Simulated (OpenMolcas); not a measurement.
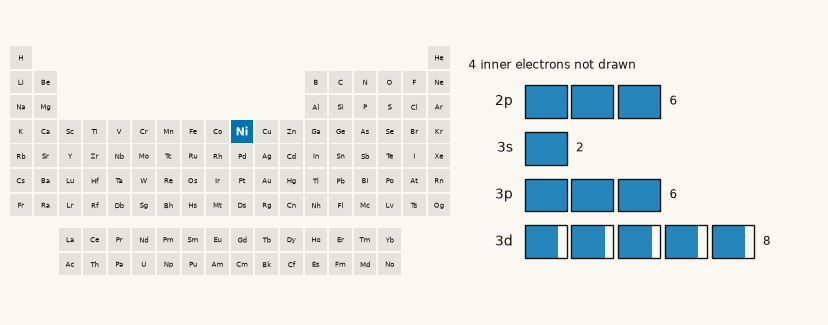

Figure 1. Left, the place of nickel in the periodic table; right, the outer shells of the leading configuration of the lowest level: a box for each of the 2l + 1 orbitals, shaded by the share of the shell that is filled, with the electron count at the right.

# Multiconfigurational calculation for Ni²⁺

Ni²⁺, among 5 point charges of −1 e at 1.78 Å, trigonal bipyramid (D3h), axial distortion 1.17, whose field is part of the energies. Computed at this level: state-averaged SS-CASPT2, IPEA shift 0.25, imaginary shift 0.1 hartree, closed shells 3s 3p correlated, active space 8 electrons in the shell 3d, basis ANO-RCC-VDZP, DKH2 scalar Hamiltonian, spin-orbit coupling by RASSI with atomic mean-field integrals (OpenMolcas).

## Input file
```
&GATEWAY
Coord
1

Ni 0.0 0.0 0.0
Basis=ANO-RCC-VDZP
Group=NoSym
NoMove
AngMom=0.0 0.0 0.0
AMFI
XField
5 Angstrom 0
1.780000 0.000000 0.000000 -1.000000
-0.890000 1.541525 0.000000 -1.000000
-0.890000 -1.541525 0.000000 -1.000000
0.000000 0.000000 2.082600 -1.000000
0.000000 0.000000 -2.082600 -1.000000
&SEWARD
&RASSCF
FileOrb=start.orb
Symmetry=1
Spin=3
nActEl=8 0 0
Inactive=9
Ras2=5
CIRoot=10 10 1
SDav=10
CIMx=300
Iter=120 100
PrWF=0.3
OrbListing=Nothing
MaxOrb=0
>>> COPY $Project.JobIph JOB001
&RASSCF
FileOrb=start.orb
Symmetry=1
Spin=1
nActEl=8 0 0
Inactive=9
Ras2=5
CIRoot=15 15 1
SDav=15
CIMx=300
Iter=120 100
PrWF=0.3
OrbListing=Nothing
MaxOrb=0
>>> COPY $Project.JobIph JOB002
&RASSI
NrOfJobIphs=2 10 15
1 2 3 4 5 6 7 8 9 10
1 2 3 4 5 6 7 8 9 10 11 12 13 14 15
IphNames
JOB001
JOB002
EJob
SpinOrbit
DIPRint=1.0
SOCoupling=1000.0
Subsets=2
Property=9
'ANGMOM' 1 'ANGMOM' 2 'ANGMOM' 3 'MLTPL  1' 1 'MLTPL  1' 2 'MLTPL  1' 3
'AMFI' 1 'AMFI' 2 'AMFI' 3
SOProperty=3
'ANGMOM' 1 'ANGMOM' 2 'ANGMOM' 3
>>> COPY JOB001 $Project.JobIph
&CASPT2
Multistate=10 1 2 3 4 5 6 7 8 9 10
NoMult
Frozen=5
IPEA=0.25
Imaginary=0.1
MaxIter=60
WThr=0.0 0.3 0.05
PrWF=0.5
NoMix
>>> COPY JOB002 $Project.JobIph
&CASPT2
Multistate=15 1 2 3 4 5 6 7 8 9 10 11 12 13 14 15
NoMult
Frozen=5
IPEA=0.25
Imaginary=0.1
MaxIter=60
WThr=0.0 0.3 0.05
PrWF=0.5
NoMix
```

The file start.orb holds starting orbitals from an earlier step. A driver script formed the levels outside the program, from RASSI's spin-orbit matrix and the CASPT2 energies (for multi-state variants, the effective Hamiltonian), averaged over the components of each term or state. The log and the time are those of the CASPT2 step.

Launched with:
```bash
OMP_NUM_THREADS=1 MOLCAS_MEM=1689 MOLCAS_PROJECT=a pymolcas a.inp > a.log  # once for each step of the input, in one work folder
```

## Log (extracts)
```
--- CASPT2 ---
Orbital specifications:
      -----------------------

      Symmetry species                           1
                                                 a
      Frozen orbitals                            5
      Inactive orbitals                          4
      Active orbitals                            5
      Secondary orbitals                        20
      Deleted orbitals                           0
      Number of basis functions                 34
Type of calculation                        SS-CASPT2
      Fock operator                              state-specific
      IPEA shift                                 0.25
      Real shift                                 0.00
      Imaginary shift                            0.10
      The input orbitals will be transformed to quasi-canonical
Reference energy:       -1520.9957981890
      E2 (Non-variational):      -0.4649589046
      Shift correction:          -0.0001292673
      E2 (Variational):          -0.4650881719
      Total energy:           -1521.4608863608
      Residual norm:              0.0000003971
      Reference weight:           0.93461
      Contributions to the CASPT2 correlation energy
      Active & Virtual Only:         -0.2317254187
      One Inactive Excited:          -0.1790893075
      Two Inactive Excited:          -0.0541441784
Reference energy:       -1520.9957981867
      E2 (Non-variational):      -0.4646525122
      Shift correction:          -0.0001288813
      E2 (Variational):          -0.4647813935
      Total energy:           -1521.4605795802
      Residual norm:              0.0000003820
      Reference weight:           0.93470
      Contributions to the CASPT2 correlation energy
      Active & Virtual Only:         -0.2316316255
      One Inactive Excited:          -0.1788983658
      Two Inactive Excited:          -0.0541225208
::    CASPT2 Root  1     Total energy:  -1521.46088636
::    CASPT2 Root  2     Total energy:  -1521.46057958
::    CASPT2 Root  3     Total energy:  -1521.45556154
::    CASPT2 Root  4     Total energy:  -1521.45556087
::    CASPT2 Root  5     Total energy:  -1521.45479042
::    CASPT2 Root  6     Total energy:  -1521.45477420
::    CASPT2 Root  7     Total energy:  -1521.44902650
::    CASPT2 Root  8     Total energy:  -1521.38086869
::    CASPT2 Root  9     Total energy:  -1521.37857793
::    CASPT2 Root 10     Total energy:  -1521.37857790
--- CASPT2 ---
Orbital specifications:
      -----------------------

      Symmetry species                           1
                                                 a
      Frozen orbitals                            5
      Inactive orbitals                          4
      Active orbitals                            5
      Secondary orbitals                        20
      Deleted orbitals                           0
      Number of basis functions                 34
Type of calculation                        SS-CASPT2
      Fock operator                              state-specific
      IPEA shift                                 0.25
      Real shift                                 0.00
      Imaginary shift                            0.10
      The input orbitals will be transformed to quasi-canonical
Reference energy:       -1520.9205557727
      E2 (Non-variational):      -0.4815159880
      Shift correction:          -0.0001390117
      E2 (Variational):          -0.4816549998
      Total energy:           -1521.4022107725
      Residual norm:              0.0000001855
      Reference weight:           0.93110
      Contributions to the CASPT2 correlation energy
      Active & Virtual Only:         -0.2391876714
      One Inactive Excited:          -0.1808426252
      Two Inactive Excited:          -0.0614856914
Reference energy:       -1520.9173776011
      E2 (Non-variational):      -0.4805756748
      Shift correction:          -0.0001375494
      E2 (Variational):          -0.4807132241
      Total energy:           -1521.3980908252
      Residual norm:              0.0000001662
      Reference weight:           0.93140
      Contributions to the CASPT2 correlation energy
      Active & Virtual Only:         -0.2386807511
      One Inactive Excited:          -0.1805310788
      Two Inactive Excited:          -0.0613638449
::    CASPT2 Root  1     Total energy:  -1521.40221077
::    CASPT2 Root  2     Total energy:  -1521.39809083
::    CASPT2 Root  3     Total energy:  -1521.39813186
::    CASPT2 Root  4     Total energy:  -1521.39568314
::    CASPT2 Root  5     Total energy:  -1521.39568268
::    CASPT2 Root  6     Total energy:  -1521.35360831
::    CASPT2 Root  7     Total energy:  -1521.35358552
::    CASPT2 Root  8     Total energy:  -1521.35230202
::    CASPT2 Root  9     Total energy:  -1521.34937264
::    CASPT2 Root 10     Total energy:  -1521.34937178
::    CASPT2 Root 11     Total energy:  -1521.35051473
::    CASPT2 Root 12     Total energy:  -1521.35045994
::    CASPT2 Root 13     Total energy:  -1521.34813616
::    CASPT2 Root 14     Total energy:  -1521.34796344
::    CASPT2 Root 15     Total energy:  -1521.21857696
```

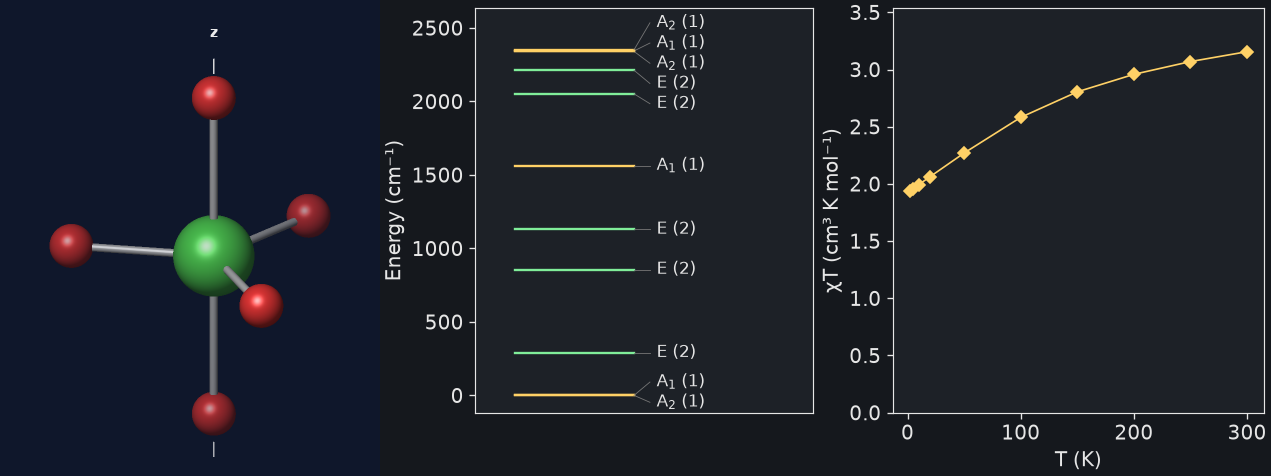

Figure 2. Ni²⁺ (3d⁸) among 5 point charges of −1 e at 1.78 Å, arranged as: trigonal bipyramid (D3h), axial distortion 1.17, with its levels and susceptibility. Labels give the representation in O, Td, D4 or D3 as the site allows (double group for half-integer spin) where it could be assigned and, in brackets, the degeneracy; spin-free states, where drawn, share the zero of the spin-orbit levels. Powder susceptibility by Van Vleck's formula. The ground level is A₂, non-degenerate, 100 % from states of spin multiplicity 3. The next level lies only 0.25 cm⁻¹ higher, so the two form a quasi-doublet; the first real gap is 290 cm⁻¹. χT is 1.93 cm³ K mol⁻¹ at 2 K and 3.16 at 300 K, an effective moment of 5.02 μB.

## Key numbers

- outcome: converged
- energy of the lowest spin-free term: −1521.46073 hartree
- energy of the lowest spin-orbit level: −1521.46471 hartree
- CASPT2 correlation energy: −0.4649 hartree
- largest spread among components of a term: 67.3 cm⁻¹
- lowest reference weight: 0.926
- hardware: 1 thread of Arm Neoverse V1, 24 GiB of memory available, shared host
- wall time: 2.4 s

## Remarks

The components of ³E, which symmetry makes degenerate, are split by 67 cm⁻¹ in CASPT2. This is an artefact; the levels of such states rest on averages and are uncertain by about as much. Limits: point charges lack covalency, field too small at true ligand charges.
